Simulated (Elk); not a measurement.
# ThMn2Si2: which magnetic order is lowest

Wanted: the moments of ThMn2Si2 and the energy of each order that was tried.

Method: revPBE; all-electron APW+lo, Dirac cores, scalar-relativistic bands, in Elk 11.2.3 (patched build).

### Step 1. The starting structure

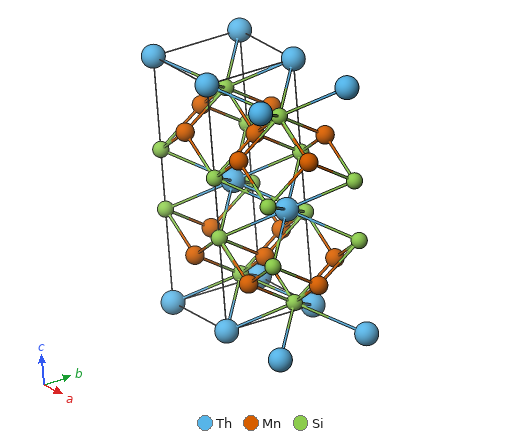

The starting structure, seen from a free direction (thorium blue, manganese orange, silicon green). 2×1×1 cells are drawn. This picture shows the conventional cell, with its axes. Some periodic images of atoms are drawn too.

### Step 2. Run 1 (ferro ++)

Parallel moments need no larger cell; this start tests for a ferromagnetic state only.

Moments are seeded by fields in the spheres (the last three columns under atoms), set against the wanted direction and reduced each loop.

The input, elk.in:

```
tasks
  0

xctype
  21

rgkmax
  7.0

nempty
  8

swidth
  0.001

reducebf
  0.7

epsengy
  1e-05

maxscl
  150

lmaxi
  3

spinpol
  .true.

sppath
  './'

avec
  -3.77756252313 3.77756252313 9.86909468586
  3.77756252313 -3.77756252313 9.86909468586
  3.77756252313 3.77756252313 -9.86909468586

atoms
  3
  'Th.in'
  1
  0.0000000000 0.0000000000 0.0000000000   0.000000 0.000000 0.000000
  'Mn.in'
  2
  0.7500000000 0.2500000000 0.5000000000   0.000000 0.000000 -0.525000
  0.2500000000 0.7500000000 0.5000000000   0.000000 0.000000 -0.525000
  'Si.in'
  2
  0.3786000000 0.3786000000 0.0000000000   0.000000 0.000000 0.000000
  0.6214000000 0.6214000000 0.0000000000   0.000000 0.000000 0.000000

ngridk
  8 8 8
```

The run is started by

```bash
$ OMP_NUM_THREADS=8 elk
```

Numbers of over 12 decimals in the logs are rounded to 6 here.

The program printed:

```text
Warning(init1): few empty states an atom for a second variation :    8.000000000
 they are its basis, with spin, DFT+U, afieldc (12 by default), in Hartree-Fock and RDMFT; 30 and more for pressures
Warning(gndstate): the lowest level lies among the core levels :   -2.716754169      -2.903076665
 is it the species file's wish, or a core state in the basis a second time?
Warning(gndstate): core states of species 3 leak from the muffin-tin :   0.1725039644E-02

--- INFO.OUT ---
┌─────────────────────────┐
│ Elk code version 11.2.3 │
└─────────────────────────┘

All units are atomic (Hartree, Bohr, etc.)

┌─────────────────────────────────────────────────┐
│ Ground-state run starting from atomic densities │
└─────────────────────────────────────────────────┘

Lattice vectors :
  -3.777562523       3.777562523       9.869094686
   3.777562523      -3.777562523       9.869094686
   3.777562523       3.777562523      -9.869094686

Reciprocal lattice vectors :
 -0.2671422527E-16  0.8316454418      0.3183263261
  0.8316454418     -0.2671422527E-16  0.3183263261
  0.8316454418      0.8316454418      0.1829147226E-17

Unit cell volume      :    563.3270805
Brillouin zone volume :   0.4403307102

Muffin-tin inner radius fraction :   0.1000000000E-01

Nuclei treated as point charges

Species : 1 (Th)
 parameters loaded from : Th.in
 name : thorium
 nuclear charge    :   -90.00000000
 electronic charge :    90.00000000
 atomic mass :    422979.5809
 muffin-tin radius :    3.000000000
 number of radial points in muffin-tin :   1593
 inner part over the whole radius :   0.9908830622E-02
 number on inner part of muffin-tin    :   1147
 approximate nuclear radius :   0.1083425633E-03
 number of mesh points to nuclear radius :    604
 atomic positions (lattice), magnetic fields (Cartesian) :
  1 :   0.00000000  0.00000000  0.00000000    0.00000000  0.00000000  0.00000000

Species : 2 (Mn)
 parameters loaded from : Mn.in
 name : manganese
 nuclear charge    :   -25.00000000
 electronic charge :    25.00000000
 atomic mass :    100145.9370
 muffin-tin radius :    2.348433959
 number of radial points in muffin-tin :    993
 inner part over the whole radius :   0.9861622847E-02
 number on inner part of muffin-tin    :    699
 approximate nuclear radius :   0.7074591925E-04
 number of mesh points to nuclear radius :    330
 atomic positions (lattice), magnetic fields (Cartesian) :
  1 :  -0.25000000  0.25000000  0.50000000    0.00000000  0.00000000 -0.52500000
  2 :   0.25000000 -0.25000000  0.50000000    0.00000000  0.00000000 -0.52500000

Species : 3 (Si)
 parameters loaded from : Si.in
 name : silicon
 nuclear charge    :   -14.00000000
 electronic charge :    14.00000000
 atomic mass :    51196.73458
 muffin-tin radius :    2.152731129
 number of radial points in muffin-tin :    793
 inner part over the whole radius :   0.9965004824E-02
 number on inner part of muffin-tin    :    553
 approximate nuclear radius :   0.5963282101E-04
 number of mesh points to nuclear radius :    247
 atomic positions (lattice), magnetic fields (Cartesian) :
  1 :   0.37860000  0.37860000  0.00000000    0.00000000  0.00000000  0.00000000
  2 :  -0.37860000 -0.37860000  0.00000000    0.00000000  0.00000000  0.00000000

Total number of atoms per unit cell :    5
Total muffin-tin volume :    305.1805430
 ratio of muffin-tin to unit cell volume :   0.5417466221

Spin treatment :
 spin-polarised
 global magnetic field (Cartesian) :    0.000000000       0.000000000       0.000000000
 collinear magnetisation in z-direction

Number of Bravais lattice symmetries :   16
Number of crystal symmetries         :   16
Crystal has inversion symmetry
Real symmetric eigensolver will be used

k-point grid :      8     8     8
k-point offset :    0.000000000       0.000000000       0.000000000
k-point set is reduced with full crystal symmetry group
Total number of k-points :       59

Muffin-tin radius times maximum |G+k| :    7.000000000
 using average radius
Maximum |G+k| for APW functions       :    2.916100414
Maximum (1/2)|G+k|²                   :    4.251820813
Maximum |G| for potential and density :    12.00000000
Constant for pseudocharge density :    9
 order of it for each species :   16  16  16
 order of it for pair densities of each species (exact exchange by exxq0 0: 16) :   15   9   7
Radial integration step length :    1

G-vector grid sizes :     45    45    45
Number of G-vectors :    16465

Maximum angular momentum used for
 APW functions            :    8
 outer part of muffin-tin :    6
 inner part of muffin-tin :    3

Total nuclear charge    :   -168.0000000
Total core charge       :    108.0000000
Total valence charge    :    60.00000000
Total excess charge     :    0.000000000
Total electronic charge :    168.0000000

Effective Wigner radius, rₛ :   0.9285121252

Number of empty states         :     40
Total number of valence states :    142
Total number of core states    :    108

Third-order local-orbitals added for an l without core states : T
Total number of local-orbitals :     72

Exchange-correlation functional :     21     0     0
 Revised PBE, Zhang-Yang, Phys. Rev. Lett. 80, 890 (1998)
 gradient requirement :    1
 generalised gradient approximation (GGA)

Smearing type :    3
 Fermi-Dirac
Smearing width :   0.1000000000E-02
Effective electronic temperature (K) :    315.7750248

Mixing type :    3
 Broyden mixing, J. Phys. A: Math. Gen. 17, L317 (1984)

Kohn-Sham potential initialised from atomic data

┌──────────────────────────────┐
│ Self-consistent loop started │
└──────────────────────────────┘

┌─────────────────┐
│ Loop number : 1 │
└─────────────────┘

Energies :
 Fermi                       :     0.233806
 sum of occupied eigenvalues :     -18366.667572715
 electron kinetic            :      35110.204852823
 core electron kinetic       :      34551.836914629
 Coulomb                     :     -63939.226964926
 Coulomb potential           :     -52678.802464231
 nuclear-nuclear             :     -2315.6972200643
 electron-nuclear            :     -70612.149883028
 Hartree                     :      8988.6201381660
 Madelung                    :     -37599.825732810
 xc potential                :     -797.86669681061
 xc effective B-field        :    -0.177459
 external B-field            :      0.000000
 exchange                    :     -598.16086067397
 correlation                 :     -9.053402
 electron entropic           :    -0.30951870626104E-03
 total energy                :     -29436.236684272
 (external B-field energy excluded from total)

Density of states at Fermi energy :    94.70931269
 (states/Hartree/unit cell)

Estimated indirect band gap :   0.3664929192E-03
[...]
atom 2                    :  -0.7382621936E-01
 total in muffin-tins        :    4.027731127
 total moment                :    4.020754462

┌─────────────────┐
│ Loop number : 2 │
└─────────────────┘

Energies :
 Fermi                       :     0.235653
 sum of occupied eigenvalues :     -18366.601070632
 electron kinetic            :      35106.993042512
 core electron kinetic       :      34547.546397054
 Coulomb                     :     -63939.145565516
 Coulomb potential           :     -52678.690883151
 nuclear-nuclear             :     -2315.6972200643
 electron-nuclear            :     -70612.091078161
 Hartree                     :      8988.6427327096
 Madelung                    :     -37599.800123940
 xc potential                :     -794.74456419489
 xc effective B-field        :    -0.177944
 external B-field            :      0.000000
 exchange                    :     -598.13835055031
 correlation                 :     -9.053553
 electron entropic           :    -0.30812117443825E-03
 total energy                :     -29439.344735079
 (external B-field energy excluded from total)

Density of states at Fermi energy :    94.83959960
 (states/Hartree/unit cell)

Estimated indirect band gap :   0.4330437155E-03
 from k-point 3 to k-point 4
Estimated direct band gap   :   0.8172149977E-03
 at k-point 4

Charges :
 core                        :    108.0000000
 valence                     :    60.00000000
 interstitial                :    8.127067678
 muffin-tins (core leakage)
  species : 1 (Th)
   atom 1                    :    87.18847606     (  0.1967233359E-05)
  species : 2 (Mn)
   atom 1                    :    24.07653536     ( -0.2234255945E-06)
   atom 2                    :    24.07653536     ( -0.2234255945E-06)
  species : 3 (Si)
   atom 1                    :    12.26569277     (  0.1788795928E-02)
   atom 2                    :    12.26569277     (  0.1788795928E-02)
 total in muffin-tins        :    159.8729323
 total calculated charge     :    167.9959753
 total charge                :    168.0000000
 error                       :   0.4024654331E-02

Moments :
 interstitial                :  -0.4514911294E-02
 muffin-tins
  species : 1 (Th)
   atom 1                    :  -0.3991089030E-01
  species : 2 (Mn)
   atom 1                    :    2.109459528
   atom 2                    :    2.109459528
  species : 3 (Si)
   atom 1                    :  -0.7352302010E-01
   atom 2                    :  -0.7352302010E-01
 total in muffin-tins        :    4.031962126
 total moment                :    4.027447215

RMS change in Kohn-Sham potential (target) :    5.483248018     (  0.1000000000E-05)
Absolute change in total energy (target)   :    3.108050807     (  0.1000000000E-04)

[... loops 3 to 23 left out ...]

┌──────────────────┐
│ Loop number : 24 │
└──────────────────┘

Energies :
 Fermi                       :     0.383643
 sum of occupied eigenvalues :     -18350.312708214
 electron kinetic            :      35113.711359058
 core electron kinetic       :      34551.428624586
 Coulomb                     :     -63941.436697286
 Coulomb potential           :     -52672.140990996
 nuclear-nuclear             :     -2315.6972200643
 electron-nuclear            :     -70623.165786061
 Hartree                     :      8997.4263088391
 Madelung                    :     -37605.366201788
 xc potential                :     -791.71816076046
 xc effective B-field        :    -0.164914
 external B-field            :      0.000000
 exchange                    :     -598.14197487708
 correlation                 :     -9.059404
 electron entropic           :    -0.22623855442469E-03
 total energy                :     -29434.926943366
 (external B-field energy excluded from total)

Density of states at Fermi energy :    69.67700651
 (states/Hartree/unit cell)

Estimated indirect band gap :   0.5366347312E-03
 from k-point 40 to k-point 10
Estimated direct band gap   :   0.1467422578E-02
 at k-point 10

Charges :
 core                        :    108.0000000
 valence                     :    60.00000000
 interstitial                :    8.210420975
 muffin-tins (core leakage)
  species : 1 (Th)
   atom 1                    :    87.58235166     (  0.1838369613E-05)
  species : 2 (Mn)
   atom 1                    :    23.87514561     ( -0.2234256389E-06)
   atom 2                    :    23.87514561     ( -0.2234256389E-06)
  species : 3 (Si)
   atom 1                    :    12.22846807     (  0.1725039704E-02)
   atom 2                    :    12.22846807     (  0.1725039704E-02)
 total in muffin-tins        :    159.7895790
 total calculated charge     :    167.9961206
 total charge                :    168.0000000
 error                       :   0.3879353598E-02

Moments :
 interstitial                :   0.6163730336E-01
 muffin-tins
  species : 1 (Th)
   atom 1                    :  -0.3640777875E-01
  species : 2 (Mn)
   atom 1                    :    1.976615851
   atom 2                    :    1.976615851
  species : 3 (Si)
   atom 1                    :  -0.6891333152E-01
   atom 2                    :  -0.6891333152E-01
 total in muffin-tins        :    3.778997260
 total moment                :    3.840634563

RMS change in Kohn-Sham potential (target) :   0.1877674936E-06 (  0.1000000000E-05)
Absolute change in total energy (target)   :   0.7679864211E-05 (  0.1000000000E-04)

Convergence targets achieved

┌──────────────────┐
│ Loop number : 25 │
└──────────────────┘

Energies :
 Fermi                       :     0.383643
 sum of occupied eigenvalues :     -18350.312718985
 electron kinetic            :      35113.711350677
 core electron kinetic       :      34551.428619558
 Coulomb                     :     -63941.436692552
 Coulomb potential           :     -52672.140994174
 nuclear-nuclear             :     -2315.6972200643
 electron-nuclear            :     -70623.165774492
 Hartree                     :      8997.4263020042
 Madelung                    :     -37605.366195465
 xc potential                :     -791.71816331806
 xc effective B-field        :    -0.164912
 external B-field            :      0.000000
 exchange                    :     -598.14197327318
 correlation                 :     -9.059404
 electron entropic           :    -0.22624202056623E-03
 total energy                :     -29434.926945569
 (external B-field energy excluded from total)

Density of states at Fermi energy :    69.67846152
 (states/Hartree/unit cell)

Estimated indirect band gap :   0.5366323885E-03
 from k-point 40 to k-point 10
Estimated direct band gap   :   0.1468175475E-02
 at k-point 10

Charges :
 core                        :    108.0000000
 valence                     :    60.00000000
 interstitial                :    8.210420844
 muffin-tins (core leakage)
  species : 1 (Th)
   atom 1                    :    87.58235112     (  0.1838367723E-05)
  species : 2 (Mn)
   atom 1                    :    23.87514607     ( -0.2234257881E-06)
   atom 2                    :    23.87514607     ( -0.2234257881E-06)
  species : 3 (Si)
   atom 1                    :    12.22846795     (  0.1725039644E-02)
   atom 2                    :    12.22846795     (  0.1725039644E-02)
 total in muffin-tins        :    159.7895792
 total calculated charge     :    167.9961206
 total charge                :    168.0000000
 error                       :   0.3879354773E-02

Moments :
 interstitial                :   0.6163999729E-01
 muffin-tins
  species : 1 (Th)
   atom 1                    :  -0.3640624903E-01
  species : 2 (Mn)
   atom 1                    :    1.976597993
   atom 2                    :    1.976597993
  species : 3 (Si)
   atom 1                    :  -0.6891138784E-01
   atom 2                    :  -0.6891138784E-01
 total in muffin-tins        :    3.778966960
 total moment                :    3.840606958

┌──────────────────────────────┐
│ Self-consistent loop stopped │
└──────────────────────────────┘

Warning : the lowest level lies among the core levels :   -2.716754169      -2.903076665

Warning : core states of species 3 leak from the muffin-tin :   0.1725039644E-02

Wrote STATE.OUT
```

It took 2.9 min on 8 threads of AMD EPYC 7B13 (Zen 3), shared host; peak memory 1 GiB.

Spin moment in the muffin-tin sphere by atom:

```csv
atom,spin moment in the muffin-tin sphere (μB)
Th1,-0.04
Mn2,1.98
Mn3,1.98
Si4,-0.07
Si5,-0.07
```

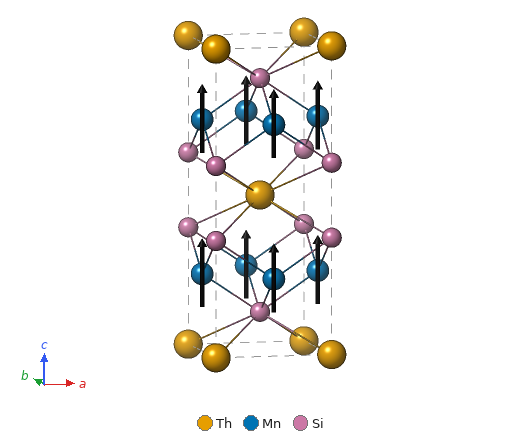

Spin moment in the muffin-tin sphere as arrows, the longest 1.98 μB. Up and down stand for the sign. Arrows give size and sign along the axis of quantisation, drawn up and down the page. Some periodic images of atoms are drawn too.

Read from the output:

* density of states at the Fermi level: 2.561 states/eV/cell
* moment between the spheres: 0.06164 μB
* magnetization: 3.841 μB
* final state: ferromagnetic

After 25 cycles the largest moment stands at 1.98 μB.

[end of part 1 of 3]

[Logs and program files are shortened in this print: banners, set-up blocks, solver, clock and traceback lines can be left out without a mark of their own.]

[Logs are printed without paths, hosts, clocks, repeated set-up lines and the standing remarks that a program may print on its own settings, such as how far it seeks lower states.]

[Hosts, paths, dates, database ids (printed as entryN), source tags and the programs' standing remarks are cut or masked in the printed files.]

[Where a cell is said to come from a database of computed structures, the database is the Materials Project.]
